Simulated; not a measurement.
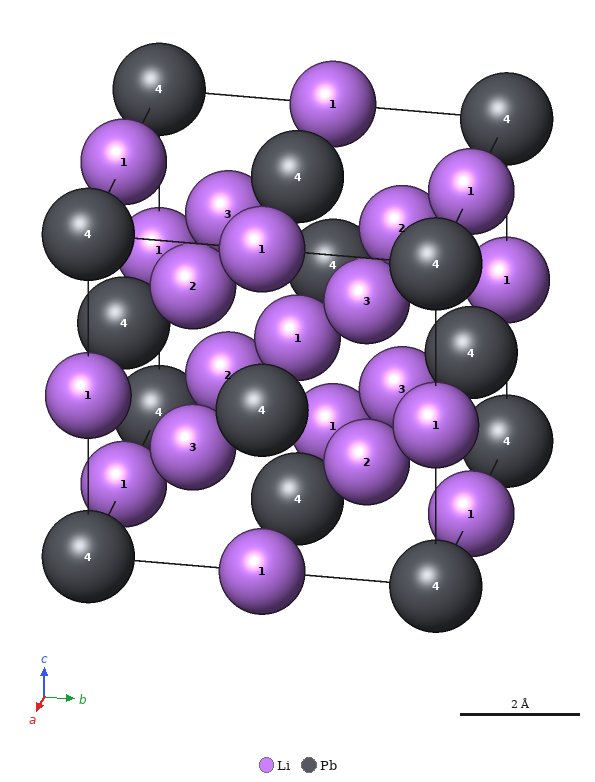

**Figure 1.** The input geometry (spheres-only view of the cell 4 times as large as that of the calculation, set on its symmetry axes, seen at an oblique angle; atoms are numbered from 1 in the order of the input).

## Li₃Pb: phonon calculation

System: Li₃Pb (Fm-3m, 4 atoms in the cell).
Method: DFT PBEsol, scalar-relativistic, plane waves, PAW, no spin polarisation.

The structure derives from an entry of the Crystallography Open Database. It belongs to a series of runs on one base structure; here: zone-centre phonons at 15 GPa. Figures and captions count atoms from 1; the log counts them from 0 in places.

**Output**
```
zone centre: on kpoints.mp_grid the ground state, and the responses unless they are solved on pairs of k-points, stand on 163 of the mesh's 1728 k-points, reduced under 8 symmetry operations, with k and −k counted as one. Each operation leaves every solved displacement unchanged or reverses it
Engine: dft, aarch64-unknown-linux-gnu
Pseudopotentials: kind: paw
Pseudopotential: Li, paw, valence charge 3, recommended cutoff 420 eV (normal), Li.paw
Pseudopotential: Pb, paw, valence charge 14, recommended cutoff 420 eV (normal), Pb.paw
Functional definition: PBEsol
  exchange = pbesol_x
  correlation = pbesol_c
Crystal: 4 atoms, lattice volume = 53.651 Å³
Basis set: ecut = 420 eV, 1067 PW (Γ), exchange–correlation on 60×60×60 points (8 copies of the dense FFT grid, shifted against one another)
Bands: 16, of which v1, the nominal top of the filled ones, is band 12 counted from 1 (11 counted from 0)
Symmetry: 48 space group operations
k-points: 163 of 1728 (irreducible under 8 space group operations, time reversal used)
Non-local potential: Li, projectors of the file, l = 0: 3, l = 1: 2, l = 2: 1
Non-local potential: Pb, projectors of the file, l = 0: 2, l = 1: 2, l = 2: 2, l = 3: 2
PAW form: soft (Blöchl's): semilocal exchange-correlation on the pseudo side does not see the compensation charge
PAW frozen core: Pb, regenerated for the run's functional, and the local potential with it (the file was generated under x = pbe(κ = 0.804, μ = 0.2195149727645171), c = pbe(β = 0.06672455060314922))
PAW one-centre angular grid: Li, 110 points (default); XC on 64 Gauss nodes
PAW one-centre angular grid: Pb, 590 points (default); XC on 64 Gauss nodes
Initial density: superposition of atomic densities (neutral atoms: chi_scale 0, normalization atom), corrected by the library's trained network
Initial wavefunctions: pseudopotential atomic-orbital guess
Functional: x = pbesol(κ = 0.804, μ = 0.12345679012345678), c = pbesol(β = 0.046)
SCF iter   1: F=—  HF=-12364.680282 eV  |F-HF|=—  |Δ(HF+E_count)|=         —  Δρ=2.75e-3  dr2=3.06e-3  ethr=1.77e-3  ⟨swp⟩=5.8  Hψ=13414  notcnv=0
preconditioner: auto → Kerker (q_TF=auto, 2.369 Å⁻¹)  [metal: Δε(μ)=0.034 eV  Ē_g=16.110 eV  σ=0.150 eV  W_gap=0.06  n_scr=14 (ndim 8)  ℏωp=20.9 eV  f_vac=0.000  D(μ)=1.01/eV (n_scr^D=8)]
SCF iter   2: F=—  HF=-12364.677239 eV  |F-HF|=—  |Δ(HF+E_count)|=   3.04e-3  Δρ=1.69e-3  dr2=2.07e-3  ethr=1.33e-5  ⟨swp⟩=2.7  Hψ=5783  notcnv=0
SCF iter   3: F=—  HF=-12364.676454 eV  |F-HF|=—  |Δ(HF+E_count)|=   7.85e-4  Δρ=5.68e-4  dr2=3.38e-4  ethr=9.01e-6  ⟨swp⟩=2.0  Hψ=4038  notcnv=0
SCF iter   4: F=—  HF=-12364.676338 eV  |F-HF|=—  |Δ(HF+E_count)|=   1.16e-4  Δρ=2.41e-4  dr2=7.38e-5  ethr=1.47e-6  ⟨swp⟩=2.1  Hψ=3699  notcnv=0
SCF iter   5: F=—  HF=-12364.676311 eV  |F-HF|=—  |Δ(HF+E_count)|=   2.65e-5  Δρ=5.49e-5  dr2=2.20e-6  ethr=3.21e-7  ⟨swp⟩=2.0  Hψ=3010  notcnv=0
SCF iter   6: F=—  HF=-12364.676310 eV  |F-HF|=—  |Δ(HF+E_count)|=   1.87e-6  Δρ=1.55e-5  dr2=1.87e-7  ethr=9.58e-9  ⟨swp⟩=2.0  Hψ=4235  notcnv=0
SCF iter   7: F=—  HF=-12364.676310 eV  |F-HF|=—  |Δ(HF+E_count)|=   4.96e-8  Δρ=4.59e-6  dr2=2.40e-8  ethr=8.13e-10  ⟨swp⟩=3.0  Hψ=4117  notcnv=0
SCF iter   8: F=—  HF=-12364.676310 eV  |F-HF|=—  |Δ(HF+E_count)|=   9.86e-9  Δρ=1.81e-6  dr2=4.02e-9  ethr=1.04e-10  ⟨swp⟩=2.5  Hψ=3964  notcnv=0
SCF iter   9: F=—  HF=-12364.676310 eV  |F-HF|=—  |Δ(HF+E_count)|=   1.97e-9  Δρ=2.37e-7  dr2=6.05e-11  ethr=1.75e-11  ⟨swp⟩=2.0  Hψ=3924  notcnv=0
SCF iter  10: F=-12364.676310 eV  HF=-12364.676310 eV  |F-HF|=1.82e-12  |Δ(HF+E_count)|=  2.00e-11  Δρ=7.72e-8  dr2=2.62e-12  ethr=1.00e-12  ⟨swp⟩=6.8  Hψ=11734  notcnv=0
SCF 1 converged in 10 iterations: F = -12364.676310 eV  dr2 = 2.62e-12
  greatest PAW one-centre occupation: 1.000 electrons in one spin orbital (limit 2), on the Li atom at site 2 (counted from 0), in its partial waves of l = 0
```

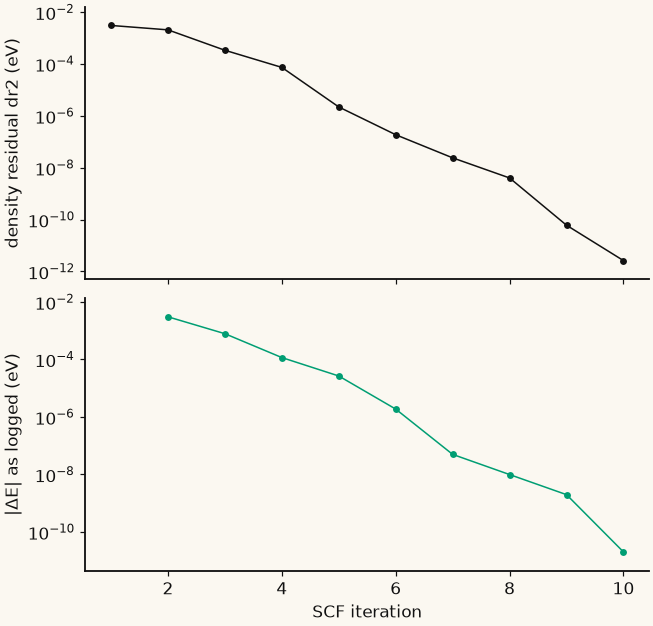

**Figure 2.** Convergence of the self-consistent field: density residual dr2 and size of the energy change against the SCF iteration. The residual falls at every step.

```
DFPT response loops at Γ: preconditioner auto → Kerker (q_TF=auto, 2.369 Å⁻¹) (partly filled bands, converged f_vac=0.000); β = 1.00, the filter's whole step (`scf.mixing.beta` (0.50) is not read by the response loops under this deck's `scf.mixing.preconditioner`; to damp them name `kerker` or `kerker_dos`, under which they read `scf.mixing.beta`, and type it under 1.00, their step now; both keys bind the ground state too); Broyden in place of MSR1
SCF converged after 10 iterations
Free energy (F): -12364.676310 eV
Harris-Foulkes:  -12364.676310 eV  (|F-HF|=1.82e-12)
Internal energy: -12364.602965 eV  (E = F + TS)
E sigma→0 (E₀):  -12364.639637 eV
Entropy (-TS):   -0.073345 eV (-18.336 meV/atom)
Fermi energy:    8.456419 eV
--- Per-component energies (eV) ---
  E_band       = -267.675239
  E_kinetic    = 367.918997
  E_local      = -1372.955035  (includes V_loc(G=0)·N_el)
  E_nonlocal   = 252.535339
  E_hartree    = 521.048304
  E_xc         = -254.183075
  E_vxc        = -178.880529  (∫ρ·V_xc dr)
  E_paw        = -10319.094720  (= ΣΔE_a)
  E_vpaw       = -378.390706  (= ΣTr[D̂ρ^β])
  E_aug_tail   = 0.000127  (compensation charges beyond the density's cutoff)
  E_ewald      = -1559.935019
  E_core_change = 0.062117  (= ΣΔE_core)
  E_smearing   = -0.073345  (= −TS)
  E_closure    = -0.000000  (closes the sum)
  Σ components = -12364.676310   (vs F -12364.676310, Δ=0.00e0)
--- Band table (eV; the first three rows and the last of 163) ---
  k-point 0: bands = ["-36.9103", "-36.5411", "-36.5186", "-8.0343", "-8.0343", "-8.0343", "-7.9429", "-7.9429", "-1.4406", "10.2267", "10.2267", "10.2267", "12.5299", "12.5299", "12.5299", "13.6146"]
  k-point 1: bands = ["-36.9098", "-36.5409", "-36.5191", "-8.0315", "-8.0315", "-8.0315", "-7.9432", "-7.9432", "-1.3886", "9.3231", "10.0672", "10.0672", "12.8092", "12.8092", "12.9539", "13.9527"]
  k-point 2: bands = ["-36.9086", "-36.5405", "-36.5206", "-8.0246", "-8.0246", "-8.0240", "-7.9433", "-7.9433", "-1.2373", "7.9036", "9.7481", "9.7481", "12.9812", "13.0543", "13.0543", "13.7951"]
  k-point 162: bands = ["-36.9013", "-36.5335", "-36.5335", "-7.9887", "-7.9887", "-7.9654", "-7.9519", "-7.9318", "0.0817", "5.7814", "5.7814", "6.1994", "12.4467", "14.3238", "15.1236", "15.1236"]
--- Phonons (Γ-DFPT): 3 representative perturbations + reference, on 163 of 1728 k-points (Σ response iterations 9) ---
  k mesh reduced under 8 symmetry operations, with k and −k counted as one. Each operation leaves every solved displacement unchanged or reverses it
  ASR residual: 5.038e-5 → 0.000e0 eV/Å²; symmetrization residual: 1.815e-6 eV/Å²
  ASR residual per site (eV/Å²): 1.45e-5 1.03e-5 1.03e-5 5.04e-5
  Γ frequencies (cm⁻¹): 0.00 0.00 0.00 303.17 303.17 303.17 447.20 447.20 447.20 476.79 476.79 476.79
  non-analytic LO–TO correction: not included (Born effective charges unavailable; polar crystals: no LO–TO splitting at Γ)
```

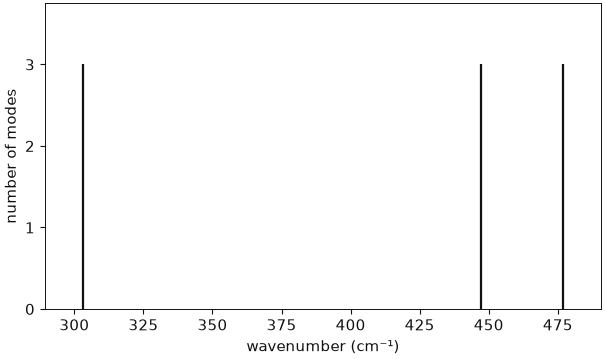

**Figure 3.** Optical phonons at the zone centre (no LO–TO term); neighbouring modes closer than 3 cm⁻¹ are counted in one stick. 9 modes from 303 to 477 cm⁻¹, none imaginary.

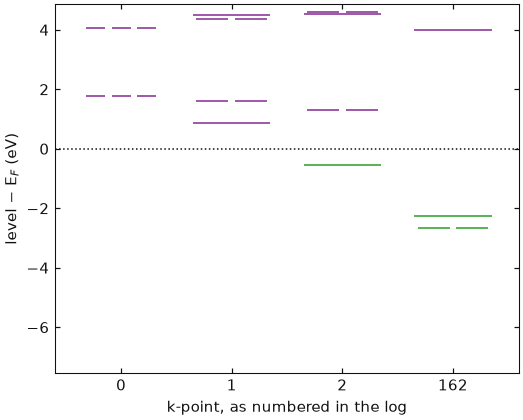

**Figure 4.** Kohn–Sham levels near the Fermi level (dotted) at the few k-points that the log prints; levels within 0.02 eV of each other stand side by side. The system is metallic on the full mesh.

The run was set up as follows.

**Input**
```yaml
crystal:
  lattice:
    - [0.0, 2.9935246903, 2.9935246903]
    - [2.9935246903, 0.0, 2.9935246903]
    - [2.9935246903, 2.9935246903, 0.0]
  atoms:
    - { symbol: Li, position: [0.5, 0.5, 0.5] }
    - { symbol: Li, position: [0.25, 0.25, 0.25] }
    - { symbol: Li, position: [0.75, 0.75, 0.75] }
    - { symbol: Pb, position: [0.0, 0.0, 0.0] }
basis:
  ecutwfc: 420
kpoints:
  mp_grid: { grid: [12, 12, 12] }
hamiltonian:
  xc: pbesol
scf:
  occupations: { method: fermi_dirac, width: 0.15 }
output:
  eigenvalues: true
phonons:
  method: dfpt
  eigenvectors: true
```

Run as:
```bash
dft run input.yaml --threads 1 --pin off --max-ram 3072MiB --backend cpu --events-out ev --progress --plain --runs-dir out
```

**Results in brief**

| quantity | value |
| --- | --- |
| outcome | converged |
| space group (tolerance 0.01 Å) | Fm-3m (225) |
| electrons treated | 23 |
| free energy | −12364.6763 eV |
| Fermi energy | 8.456 eV |
| gap on the k-point mesh | none (metallic) |
| hardware | 1 thread of Arm Neoverse V2, 24 GiB of memory available, shared host |
| wall time | 41 s |
| peak memory | 0.75 GiB |

Results for this metal are sensitive to the k-point mesh. Spin–orbit coupling is left out, which matters for Pb.
